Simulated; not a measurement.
**Run report: InSe, single-point calculation**

The run: single-point calculation of InSe (R3m, 4 atoms in the cell). Method and program: DFT r2SCAN, scalar-relativistic, plane waves, PAW, no spin polarisation.

The structure derives from an entry of the Crystallography Open Database.

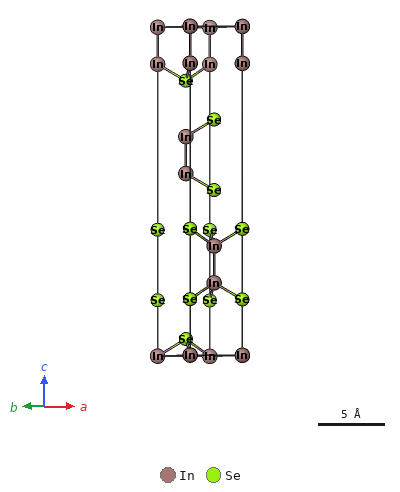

Figure 1. The input geometry (ball-and-stick view of the cell 3 times as large as that of the calculation, set on its symmetry axes, seen at an oblique angle). An atom can appear more than once, as a periodic image. Near neighbours in the periodic cell (some may lie outside the picture): In has 1 In at 2.80 Å and 3 Se at 2.64 Å; Se has 3 In at 2.64 Å.

### Input
```yaml
crystal:
  lattice:
    - [1.9999996503, 1.1547003365, 8.31667]
    - [-1.9999996503, 1.1547003365, 8.31667]
    - [0.0, -2.309400673, 8.31667]
  atoms:
    - { symbol: In, position: [0.0, 0.0, 0.0] }
    - { symbol: In, position: [0.1122, 0.1122, 0.1122] }
    - { symbol: Se, position: [0.6155, 0.6155, 0.6155] }
    - { symbol: Se, position: [0.83, 0.83, 0.83] }
basis:
  ecutwfc: 500
kpoints:
  mp_grid: { grid: [12, 12, 12] }
hamiltonian:
  xc: r2scan
scf:
  occupations: { method: gaussian, width: 0.05 }
output:
  forces: true
  stress: true
  eigenvalues: true
  write_density: true
  write_potential: true
  elf: true
  volumetric_format: npy
```

Hardware: 1 thread of Intel Xeon @ 2.50GHz (Skylake/Cascade Lake), 189 GiB of memory available, shared host.

Command:
```bash
dft run input.yaml --threads 1 --pin off --max-ram 2560MiB --backend cpu --events-out ev --progress --plain --runs-dir out
```

### What the program printed
```
basis.fft_grid_basis auto: the FFT boxes are laid along the combinations [[1, -1, 0], [0, 1, 0], [0, -1, 1]] of the cell's own vectors, 4.000, 8.631 and 4.000 Å long. The dense box has 30×64×30 points. Along the cell's own vectors, as sized, it would have 64×64×64, 4.55 times as many. Of the 6 symmetry operations that the crystal satisfies within crystal.symmetry.tolerance (time reversal apart; of a slab, those that keep its plane) the dense box along the cell's own vectors carries 6, and the one as laid loses 4 of those. basis.fft_grid_basis: typed keeps the cell's own vectors: state it where this run's energies or levels are differenced outside the engine with another run's, or held beside a run that keeps those vectors. Those combinations have planes normal to reciprocal vector 3, as the cell's own vectors have. Each planar average written beside output.write_density, output.write_potential has a row for each plane of the box: 30. The volumetric files lie along those combinations, not along the cell's own vectors: a cube or XSF file states them, and fields.json those of NumPy files.
Engine: dft, x86_64-unknown-linux-gnu
Pseudopotentials: kind: paw
Pseudopotential: In, paw, valence charge 13, recommended cutoff 500 eV (meta_gga), In.paw
Pseudopotential: Se, paw, valence charge 16, recommended cutoff 500 eV (meta_gga), Se.paw
Functional definition: r2SCAN
  parameter k0 = 0.174
  parameter k1 = 0.065
  parameter a1 = 4.9479
  exchange = r2scan_x(k0 = k0, k1 = k1, a1 = a1)
  correlation = r2scan_c
Crystal: 4 atoms, lattice volume = 115.239 Å³
Basis set: ecut = 500 eV, 2947 PW (Γ), FFT grids on a1−a2, a2, −a2+a3, exchange–correlation on 120×256×120 points (64 copies of the dense FFT grid, shifted against one another)
Bands: 35, of which v1, the nominal top of the filled ones, is band 29 counted from 1 (28 counted from 0)
Symmetry: 6 space group operations
Space group: R3m (ITA 160), of the structure as read, at distance tolerance 4.9e-5 Å
k-points: 189 of 1728 (time reversal used)
Non-local potential: In, projectors of the file, l = 0: 2, l = 1: 2, l = 2: 2, l = 3: 2
Non-local potential: Se, projectors of the file, l = 0: 2, l = 1: 2, l = 2: 3, l = 3: 1
PAW form: soft (Blöchl's): semilocal exchange-correlation on the pseudo side does not see the compensation charge
PAW frozen core: In, regenerated for the run's functional (the file was generated under x = pbe(κ = 0.804, μ = 0.2195149727645171), c = pbe(β = 0.06672455060314922))
PAW frozen core: Se, regenerated for the run's functional (the file was generated under x = pbe(κ = 0.804, μ = 0.2195149727645171), c = pbe(β = 0.06672455060314922))
PAW one-centre angular grid: In, 590 points (default); XC on 289 of its mesh's 2783 points in the sphere
PAW one-centre angular grid: Se, 590 points (default); XC on 160 Gauss nodes
Initial density: superposition of atomic densities (neutral atoms: chi_scale 0, normalization atom), corrected by the library's trained network
Initial wavefunctions: pseudopotential atomic-orbital guess
Functional: x = r2scan, c = r2scan; τ floored in thin density (d = 2e-4 eV/Å³)
SCF iter   1: F=—  HF=-22182.568260 eV  |F-HF|=—  |Δ(HF+E_count)|=         —  Δρ=6.05e-3  dr2=3.20e-2  dr2_τ=1.57e-2  ethr=1.77e-3  ⟨swp⟩=6.8  Hψ=28530  notcnv=0
preconditioner: auto → Resta (q_TF=auto, 2.433 Å⁻¹)  ε∞=3.1  [insulator: Δε(μ)=0.797 eV  Ē_g=14.783 eV  σ=0.050 eV  W_gap=1.00  n_scr=30 (ndim 8)  ℏωp=21.3 eV  f_vac=0.076  D(μ)=0.00/eV (n_scr^D=0)  ε∞_Penn≈3.1]
SCF iter   2: F=—  HF=-22182.581064 eV  |F-HF|=—  |Δ(HF+E_count)|=   1.28e-2  Δρ=2.49e-3  dr2=5.13e-3  dr2_τ=2.29e-4  ethr=5.52e-5  ⟨swp⟩=2.0  Hψ=12624  notcnv=0  defer=223
SCF iter   3: F=—  HF=-22182.581334 eV  |F-HF|=—  |Δ(HF+E_count)|=   2.71e-4  Δρ=7.03e-4  dr2=4.86e-4  dr2_τ=1.37e-5  ethr=8.85e-6  ⟨swp⟩=2.1  Hψ=9705  notcnv=0  defer=223
SCF iter   4: F=—  HF=-22182.581429 eV  |F-HF|=—  |Δ(HF+E_count)|=   9.42e-5  Δρ=1.68e-4  dr2=3.72e-5  dr2_τ=1.50e-6  ethr=8.37e-7  ⟨swp⟩=3.0  Hψ=11873  notcnv=0  defer=223
SCF iter   5: F=—  HF=-22182.581434 eV  |F-HF|=—  |Δ(HF+E_count)|=   4.92e-6  Δρ=5.45e-5  dr2=4.99e-6  dr2_τ=1.21e-7  ethr=6.42e-8  ⟨swp⟩=2.0  Hψ=11873  notcnv=0  defer=223
SCF iter   6: F=—  HF=-22182.581435 eV  |F-HF|=—  |Δ(HF+E_count)|=   1.59e-6  Δρ=1.65e-5  dr2=6.29e-7  dr2_τ=1.33e-8  ethr=8.60e-9  ⟨swp⟩=2.0  Hψ=9490  notcnv=0  defer=223
SCF iter   7: F=-22182.581435 eV  HF=-22182.581435 eV  |F-HF|=1.80e-8  |Δ(HF+E_count)|=   2.54e-7  Δρ=4.89e-6  dr2=3.78e-8  dr2_τ=2.66e-9  ethr=1.72e-10  ⟨swp⟩=13.9  Hψ=48480  notcnv=0
SCF 1 converged in 7 iterations: F = -22182.581435 eV  dr2 = 3.78e-8
  Residual-converged pass: ⟨swp⟩=1.0  Hψ=7374  notcnv=0  max |occ|·‖R‖ = 7.1e-9 eV (tolerance 1.0e-8 eV)  dr2=3.78e-8  dr2_τ=2.66e-9  dr2_onsite=3.23e-9  max |Δocc| = 1.7e-40
  greatest PAW one-centre occupation: 1.000 electrons in one spin orbital (limit 2), on the Se atom at site 3 (counted from 0), in its partial waves of l = 2
SCF converged after 7 iterations
Free energy (F): -22182.581435 eV
Harris-Foulkes:  -22182.581435 eV  (|F-HF|=1.80e-8)
Internal energy: -22182.581435 eV  (E = F + TS)
E sigma→0 (E₀):  -22182.581435 eV
Fermi energy:    7.695192 eV
--- Per-component energies (eV) ---
  E_band       = -944.385901
  E_kinetic    = 723.437060
  E_local      = -7845.813946  (includes V_loc(G=0)·N_el)
  E_nonlocal   = -454.869527
  E_hartree    = 3622.525780
  E_xc         = -598.175310
  E_vxc        = -424.371402  (∫ρ·V_xc dr)
  E_paw        = -12219.649628  (= ΣΔE_a)
  E_vpaw       = -212.942304  (= ΣTr[D̂ρ^β])
  E_aug_tail   = -0.000398  (compensation charges beyond the density's cutoff)
  E_vtau       = 25.127443  (kinetic-family band-sum trace: ∫τ·v_τ [+ j·A + Jᵃ·Aᵃ] dr)
  E_ewald      = -5408.437017
  E_core_change = -1.598449  (= ΣΔE_core)
  E_smearing   = -0.000000  (= −TS)
  E_closure    = 0.000000  (closes the sum)
  Σ components = -22182.581435   (vs F -22182.581435, Δ=0.00e0)
--- Forces (eV/Å), atoms counted from 1 ---
  atom   1  In    -0.00000000     0.00000000     0.08954999
  atom   2  In     0.00000000     0.00000000    -0.08577585
  atom   3  Se     0.00000000    -0.00000000     0.07307050
  atom   4  Se     0.00000000     0.00000000    -0.07685503
  max |Σ_I F_I| component: 1.04e-5 eV/Å
--- Stress (GPa, compression-positive) ---
        1.434608       0.000000       0.000000
        0.000000       1.434608      -0.000000
        0.000000      -0.000000       0.860380
  P = ⅓ Tr σ = 1.2432 GPa (12.432 kbar)
--- Band table (eV; the first three rows and the last of 189) ---
  k-point 0: bands = ["-40.9999", "-40.9999", "-40.9969", "-40.9969", "-40.9731", "-40.9731", "-40.9714", "-40.9714", "-40.9619", "-40.9608", "-8.1057", "-7.9180", "-7.9180", "-7.8346", "-7.8346", "-7.8140", "-7.8140", "-7.6266", "-7.6266", "-7.6193", "-6.8392", "-6.3536", "0.7189", "3.8825", "5.6765", "5.8503", "5.8503", "5.9829", "5.9829", "9.3920", "9.8455", "11.9684", "11.9684", "12.8461", "13.1938"]
  k-point 1: bands = ["-40.9999", "-40.9999", "-40.9969", "-40.9969", "-40.9731", "-40.9731", "-40.9714", "-40.9714", "-40.9619", "-40.9608", "-8.1070", "-7.9486", "-7.9163", "-7.8679", "-7.8292", "-7.8159", "-7.8107", "-7.6534", "-7.6272", "-7.5806", "-6.7529", "-6.2844", "0.7770", "3.7409", "5.2886", "5.6698", "5.7540", "5.9079", "6.0363", "9.5563", "10.2296", "11.5498", "12.0385", "12.7736", "13.0801"]
  k-point 2: bands = ["-40.9999", "-40.9999", "-40.9969", "-40.9968", "-40.9731", "-40.9731", "-40.9715", "-40.9714", "-40.9619", "-40.9608", "-8.1194", "-8.0072", "-7.9441", "-7.9128", "-7.8213", "-7.8144", "-7.8005", "-7.6702", "-7.6290", "-7.5398", "-6.5248", "-6.0962", "0.9294", "3.3150", "4.4548", "5.3786", "5.5201", "5.7026", "6.1534", "9.7606", "10.3713", "11.3949", "12.1914", "12.2171", "13.5184"]
  k-point 188: bands = ["-40.9999", "-40.9999", "-40.9969", "-40.9969", "-40.9731", "-40.9731", "-40.9714", "-40.9714", "-40.9619", "-40.9608", "-8.1054", "-7.9182", "-7.9182", "-7.8344", "-7.8344", "-7.8140", "-7.8140", "-7.6316", "-7.6264", "-7.6264", "-6.6838", "-6.5179", "1.1411", "2.7902", "5.7790", "5.7790", "6.0622", "6.0622", "7.2867", "8.1037", "9.8963", "11.8715", "11.8715", "13.3463", "13.3463"]
```

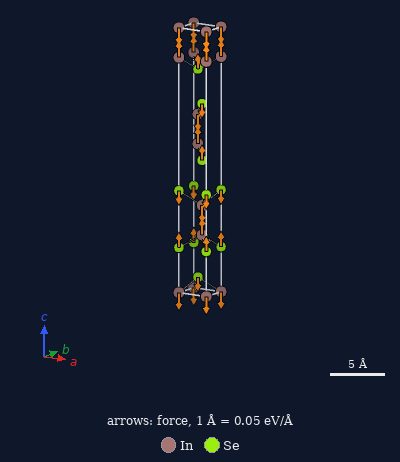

Figure 2. Forces on the atoms as orange arrows (ball-and-stick view of the cell 3 times as large as that of the calculation, set on its symmetry axes, seen slightly off an axis). The largest act on In1, In2 (0.09 eV/Å); Se4 (0.08 eV/Å); Se3 (0.07 eV/Å). Atoms are counted from 1 in the order of the input and aren't labelled in the picture. The geometry is not a stationary point of this energy.

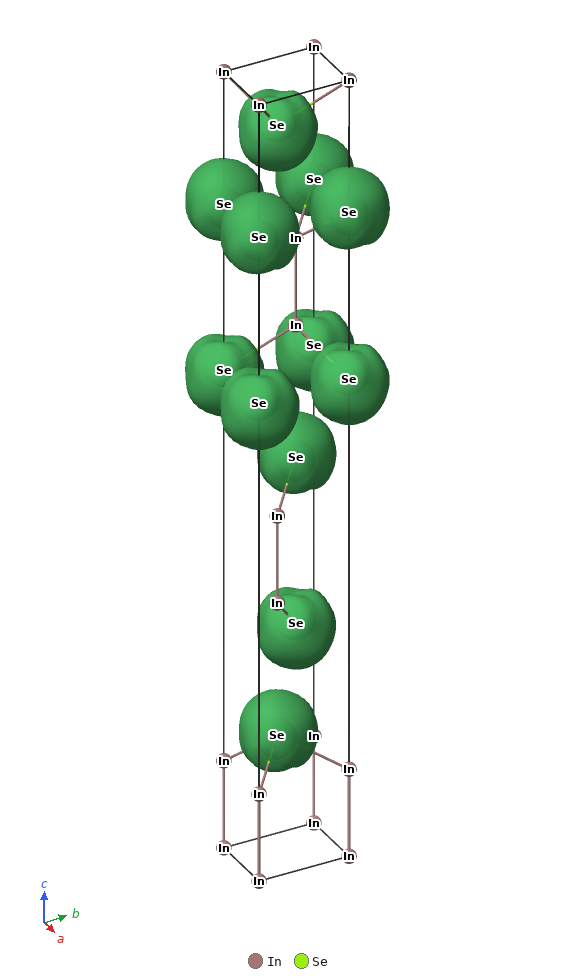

Figure 3. Isosurface of the electron localisation function at 0.7 (green), seen slightly off an axis. Core shells and regions of very low density are left out. Sticks mark near contacts. The outline is the cell set on symmetry axes. Values along the shortest contacts: In–Se (2.64 Å): the ELF is about 0.55 at the midpoint. In–In (2.80 Å): the ELF is about 0.60 at the midpoint. In a PAW calculation such maps are meaningful between the atoms, not at the nuclei.

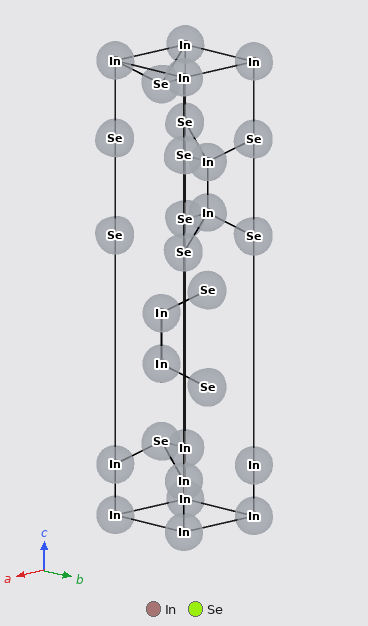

Figure 4. Isosurface of the valence pseudo-density at 0.6 e/Å³ (grey), seen at an oblique angle. Sticks mark near contacts. The outline is the cell set on symmetry axes. At this value the density breaks into separate islands; it holds about 75 % of the electrons treated as valence (semicore included). It is pinched off along the In–Se (2.64 Å) and In–In (2.80 Å) contacts. On the grid the lowest density along these lines, outside the cores, is 0.4 e/Å³ (In–Se, 2.64 Å) and 0.34 e/Å³ (In–In, 2.80 Å).

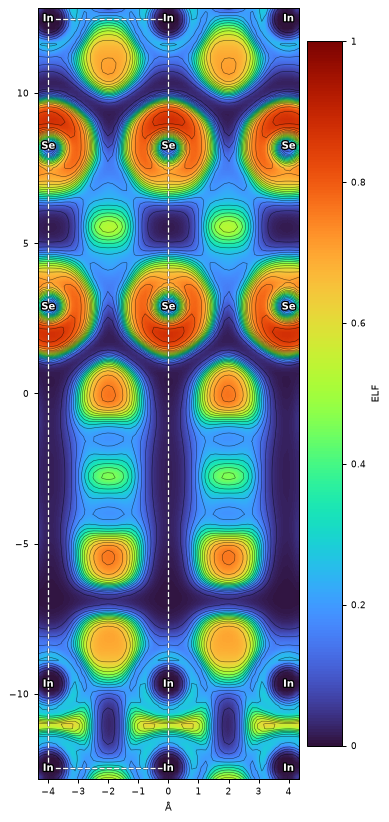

Figure 5. Electron localisation function on the (100) plane of the conventional cell. The section cuts through In and Se sites. In–In (2.80 Å): the ELF is about 0.60 at the midpoint.

### Summary

| quantity | value |
| --- | --- |
| outcome | converged |
| space group (tolerance 0.01 Å) | R3m (160) |
| electrons treated | 58 |
| free energy | −22182.5814 eV |
| Fermi energy | 7.695 eV |
| gap on the k-point mesh | 0.82 eV |
| pressure | 1.24 GPa |
| largest force (length of the vector) | 0.090 eV/Å |
| wall time | 6.3 min |
| peak memory | 1.1 GiB |
